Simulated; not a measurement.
# Phonons of SrNbO3 (Pm-3m) against volume, part 2 of 2

Aim: how the phonons of SrNbO3 (Pm-3m) shift with volume, and the thermal expansion that follows.

DFT PBEsol, scalar-relativistic, plane waves, PAW; PAW set soft_1.

So far, highest frequency on the path or at a solved wavevector (cm⁻¹): step 2 (the dispersion) 772.

### 4. Phonons at the other volume, volume ratio 0.97

The phonons are repeated at this volume on the same k and q meshes.

input.yaml reads:

```yaml
crystal:
  lattice:
    - [3.9774012251, 0.0, 0.0]
    - [0.0, 3.9774012251, 0.0]
    - [0.0, 0.0, 3.9774012251]
  atoms:
    - { symbol: Sr, position: [0.5, 0.5, 0.5] }
    - { symbol: Nb, position: [0.0, 0.0, 0.0] }
    - { symbol: O, position: [0.0, 0.5, 0.0] }
    - { symbol: O, position: [0.0, 0.0, 0.5] }
    - { symbol: O, position: [0.5, 0.0, 0.0] }
kpoints:
  mp_grid: { grid: [12, 12, 12] }
hamiltonian:
  xc: pbesol
  pseudopotentials: { kind: paw, paw: { folder: soft_1 }, xc_functional: pbe }
scf:
  occupations: { method: methfessel_paxton, width: 0.2 }
output:
  eigenvalues: true
phonons:
  method: dfpt
  qmesh: [4, 4, 4]
  temperatures: { t_max: 1000, t_step: 50 }
  qpath:
    path:
      - [[0.0, 0.0, 0.0], [0.0, 0.5, 0.0], [0.5, 0.5, 0.0], [0.0, 0.0, 0.0], [0.5, 0.5, 0.5], [0.0, 0.5, 0.0]]
      - [[0.5, 0.5, 0.5], [0.5, 0.5, 0.0]]
    npoints: 10
```

On the command line:

```
$ dft run input.yaml --threads 4 --pin off --max-ram 10240MiB --backend cpu --events-out ev --progress --plain --runs-dir out
```

Numbers of over 12 decimals in the logs are rounded to 6 here.

The log of the run:

```text
[...]
Crystal: 5 atoms, lattice volume = 62.921 Å³
Basis set: ecut = 420 eV, 1237 PW (Γ), exchange–correlation on 54×54×54 points (8 copies of the dense FFT grid, shifted against one another)
Bands: 26, of which v1, the nominal top of the filled ones, is band 21 counted from 1 (20 counted from 0)
Symmetry: 48 space group operations
k-points: 84 of 1728
[...]
SCF iter   1: F=—  HF=-9677.737405 eV  |F-HF|=—  |Δ(HF+E_count)|=         —  Δρ=5.72e-2  dr2=2.27e0  ethr=3.10e-3  ⟨swp⟩=7.3  Hψ=26886  notcnv=0
[...]
SCF iter  11: F=-9677.181073 eV  HF=-9677.181073 eV  |F-HF|=3.64e-12  |Δ(HF+E_count)|=  1.44e-10  S|Δr|=    0.00e0  Δρ=1.19e-7  dr2=6.64e-12  ethr=1.00e-12  ⟨swp⟩=12.5  Hψ=16159  notcnv=0
SCF 1 converged in 11 iterations: F = -9677.181073 eV  dr2 = 6.64e-12
[...]
NSCF: frozen V_eff on 84 k-points
[...]
SCF converged after 11 iterations
[...]
Free energy (F): -9677.181073 eV
[...]
Internal energy: -9677.183906 eV  (E = F + TS)
E sigma→0 (E₀):  -9677.181781 eV
Entropy (-TS):   0.002833 eV (0.567 meV/atom)
Fermi energy:    14.247490 eV
[...]
--- Band table (eV; the first three rows and the last of 84) ---
  k-point 0: bands = [... 17 lower, 10.0326, 10.0326, 10.0326, 12.8644, 12.8644, 12.8644, 15.7276, 15.7276, ... 6 higher]
  k-point 1: bands = [... 17 lower, 9.7629, 9.9988, 9.9988, 12.8840, 13.0764, 13.0764, 15.8346, 15.8489, ... 6 higher]
  k-point 2: bands = [... 17 lower, 9.1667, 9.9376, 9.9376, 12.9387, 13.6139, 13.6139, 16.1328, 16.1787, ... 6 higher]
  k-point 83: bands = [... 17 lower, 10.3963, 10.3963, 10.3963, 17.0689, 17.0689, 17.0689, 17.1172, 17.1172, ... 6 higher]
[...]
ASR residual: 3.643e-4 → 0.000e0 eV/Å²; symmetrization residual: 3.303e-6 eV/Å²
  ASR residual per site (eV/Å²): 1.80e-4 3.47e-4 3.64e-4 3.64e-4 3.64e-4
[...]
--- Phonons (arbitrary-q DFPT): 10 irreducible q on the 4×4×4 mesh ---
[...]
interpolated dispersion: 62 rows × 15 modes
[...]
```

It took 14 min on 4 threads of Intel Xeon 6975P-C (Granite Rapids), shared host; peak memory 5.8 GiB; 55 min of CPU time.

This step gave:

```
sum-rule residual before enforcement                    : 3.64e-4 eV/Å²
lowest frequency on the path                            : -114.8 cm⁻¹
highest frequency on the path or at a solved wavevector : 818.2 cm⁻¹
highest optical mode at the zone centre (no LO-TO term) : 666.1 cm⁻¹
lowest optical zone-centre mode                         : 102.8 cm⁻¹
lowest mode on the q mesh (acoustic modes at Γ apart)   : -114.8 cm⁻¹
```

Frequencies (cm⁻¹) solved at each irreducible wavevector; negative means imaginary. Frequencies by wavevector, by row:

```
q in reciprocal lattice units  star  mode 1  mode 2  mode 3  mode 4  mode 13  mode 14  mode 15
                        0 0 0     1       0       0       0   102.8    666.1    666.1    666.1
                     0 0 0.25     6    60.9    60.9     106     106    659.4    659.4    698.4
                     0 0 -0.5     3    81.1    81.1   112.1   112.1    652.6    652.6    684.1
                  0 0.25 0.25    12    74.5    87.6   110.6   120.6    652.5      692    704.2
                  0 0.25 -0.5    12    79.5    91.5   114.6   126.3    645.5    688.8    726.9
                  0 -0.5 -0.5     3  -114.8    79.2   101.8   101.8    638.6    690.9    757.3
               0.25 0.25 0.25     8    91.2    91.2   100.6   152.9    691.3    691.3    709.5
               0.25 0.25 -0.5    12    90.8      95   106.7   123.7    694.2    701.6    750.4
               0.25 -0.5 -0.5     6  -114.1    94.8   104.7   104.7      708    722.1      786
               -0.5 -0.5 -0.5     1    -112    -112    -112   107.8    739.7    739.7    818.2
```

The highest optical mode at the zone centre (no LO-TO term) is 666.1 cm⁻¹, +48.0 cm⁻¹ against the base run.

### 5. Relaxing at another volume, volume ratio 1.03

The volume is scaled by 1.03 and held; symmetry leaves nothing to relax, so this is a single point. The modes can then be followed against volume.

input.yaml, the sections that differ from step 4:

```yaml
crystal:
  lattice:
    - [4.0577744194, 0.0, 0.0]
    - [0.0, 4.0577744194, 0.0]
    - [0.0, 0.0, 4.0577744194]
  atoms:
    - { symbol: Sr, position: [0.5, 0.5, 0.5] }
    - { symbol: Nb, position: [0.0, 0.0, 0.0] }
    - { symbol: O, position: [0.0, 0.5, 0.0] }
    - { symbol: O, position: [0.0, 0.0, 0.5] }
    - { symbol: O, position: [0.5, 0.0, 0.0] }
output:
  forces: true
  stress: true
  eigenvalues: true
# kpoints, hamiltonian, scf: as in step 4
# phonons: removed
```

The log of the run:

```text
[...]
Crystal: 5 atoms, lattice volume = 66.813 Å³
Basis set: ecut = 420 eV, 1309 PW (Γ), exchange–correlation on 60×60×60 points (8 copies of the dense FFT grid, shifted against one another)
Bands: 26, of which v1, the nominal top of the filled ones, is band 21 counted from 1 (20 counted from 0)
Symmetry: 48 space group operations
[...]
k-points: 84 of 1728
[...]
k-point 0: bands = [... 17 lower, 9.1442, 9.1442, 9.1442, 11.9325, 11.9325, 11.9325, 14.6423, 14.8245, ... 6 higher]
  k-point 1: bands = [... 17 lower, 8.8981, 9.1096, 9.1096, 11.9496, 12.1266, 12.1266, 14.7965, 14.9276, ... 6 higher]
  k-point 2: bands = [... 17 lower, 8.3591, 9.0479, 9.0479, 11.9976, 12.6185, 12.6185, 15.1408, 15.2342, ... 6 higher]
  k-point 83: bands = [... 17 lower, 9.5644, 9.5644, 9.5644, 15.7403, 15.7403, 15.7403, 16.0622, 16.0622, ... 6 higher]
[key lines of the parts left out:]
SCF converged after 9 iterations
Free energy (F): -9677.184727 eV
Fermi energy:    13.189651 eV
P = ⅓ Tr σ = -5.2349 GPa (-52.349 kbar)
```

Wall time 1.6 s (4 threads); peak memory 0.5 GiB.

This step gave:

| Item | Value |
| --- | --- |
| pressure | -5.235 GPa |
| volume per atom | 13.36 Å³ |

The run ends at a pressure of -5.23 GPa.

### 6. Phonons at the other volume, volume ratio 1.03

The phonons are repeated at this volume on the same k and q meshes.

Changes to input.yaml since step 5:

```diff
@@ -19,4 +19,11 @@
 output:
-  forces: true
-  stress: true
   eigenvalues: true
+phonons:
+  method: dfpt
+  qmesh: [4, 4, 4]
+  temperatures: { t_max: 1000, t_step: 50 }
+  qpath:
+    path:
+      - [[0.0, 0.0, 0.0], [0.0, 0.5, 0.0], [0.5, 0.5, 0.0], [0.0, 0.0, 0.0], [0.5, 0.5, 0.5], [0.0, 0.5, 0.0]]
+      - [[0.5, 0.5, 0.5], [0.5, 0.5, 0.0]]
+    npoints: 10
```

The log of the run:

```text
[...]
Crystal: 5 atoms, lattice volume = 66.813 Å³
Basis set: ecut = 420 eV, 1309 PW (Γ), exchange–correlation on 60×60×60 points (8 copies of the dense FFT grid, shifted against one another)
Bands: 26, of which v1, the nominal top of the filled ones, is band 21 counted from 1 (20 counted from 0)
Symmetry: 48 space group operations
k-points: 84 of 1728
[...]
k-point 83: bands = [... 17 lower, 9.5643, 9.5643, 9.5643, 15.7402, 15.7402, 15.7402, 16.0622, 16.0622, ... 6 higher]
[...]
ASR residual: 6.302e-5 → 0.000e0 eV/Å²; symmetrization residual: 3.332e-6 eV/Å²
  ASR residual per site (eV/Å²): 2.10e-5 6.30e-5 3.97e-5 3.97e-5 3.97e-5
[...]
--- Phonons (arbitrary-q DFPT): 10 irreducible q on the 4×4×4 mesh ---
[...]
interpolated dispersion: 62 rows × 15 modes
[...]
[key lines of the parts left out:]
SCF converged after 12 iterations
Free energy (F): -9677.184727 eV
Fermi energy:    13.189579 eV
```

Elapsed: 15 min, on 4 threads; peak memory 6.1 GiB; 58 min of CPU time.

Numbers from this step:

- sum-rule residual before enforcement: 6.30e-5 eV/Å²
- lowest frequency on the path: -74.47 cm⁻¹
- highest frequency on the path or at a solved wavevector: 727.5 cm⁻¹
- highest optical mode at the zone centre (no LO-TO term): 572.5 cm⁻¹
- lowest optical zone-centre mode: 73.93 cm⁻¹
- lowest mode on the q mesh (acoustic modes at Γ apart): -74.47 cm⁻¹

Frequencies (cm⁻¹) solved at each irreducible wavevector; negative means imaginary. Frequencies by wavevector, by row:

```
q in reciprocal lattice units  star  mode 1  mode 2  mode 3  mode 4  mode 13  mode 14  mode 15
                        0 0 0     1       0       0       0    73.9    572.5    572.5    572.5
                     0 0 0.25     6    52.2    52.2    87.8    87.8    564.4    564.4    604.9
                     0 0 -0.5     3    59.4    59.4   108.8   108.8    555.6    555.6    587.7
                  0 0.25 0.25    12    57.4    70.2    94.2   114.1    556.1    596.7    610.5
                  0 0.25 -0.5    12      59    71.2    98.8   137.1    547.1    591.6      633
                  0 -0.5 -0.5     3   -74.5    59.9    82.5    82.5    538.3    591.5    664.4
               0.25 0.25 0.25     8    72.2    72.2    83.5   141.6    595.5    595.5    615.8
               0.25 0.25 -0.5    12    71.5    74.3      89   136.4    597.5    605.7    657.3
               0.25 -0.5 -0.5     6   -73.5    75.1    84.9    84.9    612.2    626.4    694.1
               -0.5 -0.5 -0.5     1   -70.4   -70.4   -70.4    87.2    645.4    645.4    727.5
```

The highest optical mode at the zone centre (no LO-TO term) is 572.5 cm⁻¹, -45.6 cm⁻¹ against the base run.

### 7. Grüneisen parameters

The Grüneisen parameter of a mode is minus the logarithmic change of its frequency with volume, −d ln ω / d ln V; weighted by heat capacity it gives the expansion.

Numbers from this step:

```yaml
bulk_modulus: 189.8 GPa
```

The phonon branches at the labelled points (cm⁻¹):

```
    point  branch 1  branch 2  branch 3  branch 4  branch 12  branch 13  branch 14  branch 15
        Γ         0         0         0        89        360        618        618        618
        X        70        70       111       111        458        603        603        635
        M       -95        70        92        92        407        588        640        710
        Γ         0         0         0        89        360        618        618        618
        R       -92       -92       -92        98        397        692        692        772
        X        70        70       111       111        458        603        603        635
jump to R       -92       -92       -92        98        397        692        692        772
        M       -95        70        92        92        407        588        640        710
```

The same for volume x 0.97:

```
point  branch 1  branch 2  branch 3  branch 4  branch 12  branch 13  branch 14  branch 15
    Γ         0         0         0       103        364        666        666        666
    X        81        81       112       112        463        653        653        684
    M      -115        79       102       102        413        639        691        757
    Γ         0         0         0       103        364        666        666        666
    R      -112      -112      -112       108        402        740        740        818
    X        81        81       112       112        463        653        653        684
    R      -112      -112      -112       108        402        740        740        818
    M      -115        79       102       102        413        639        691        757
```

The same for volume x 1.03:

```
point  branch 1  branch 2  branch 3  branch 4  branch 12  branch 13  branch 14  branch 15
    Γ         0         0         0        74        354        572        572        572
    X        59        59       109       109        453        556        556        588
    M       -74        60        82        82        401        538        592        664
    Γ         0         0         0        74        354        572        572        572
    R       -70       -70       -70        87        392        645        645        728
    X        59        59       109       109        453        556        556        588
    R       -70       -70       -70        87        392        645        645        728
    M       -74        60        82        82        401        538        592        664
```

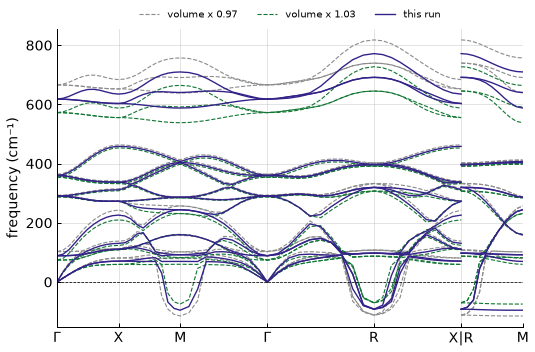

Phonon branches along the path; dashed: volume x 0.97 and volume x 1.03.

### 8. Summary of results

```
bulk modulus : 190 GPa
```

**Reading.** No expansion is given, because modes are imaginary at one volume or more. The highest optical mode at Γ goes from 666 to 573 cm⁻¹ as the cell grows, a Grüneisen parameter of 2.52. Branches are matched by rank, so values near crossings are rough. With no gap, or one that is small against the smearing, the frequencies hang on the k mesh and the smearing, most of all near Kohn anomalies. The phonon runs are without spin polarisation, although the cell has an odd electron count. The PAW files were made for PBE and serve the other functionals too.

[Logs are printed without paths, hosts, clocks, repeated set-up lines and the standing remarks that a program may print on its own settings, such as how far it seeks lower states.]

[Hosts, paths, dates, database ids (printed as entryN), source tags and the programs' standing remarks are cut or masked in the printed files.]
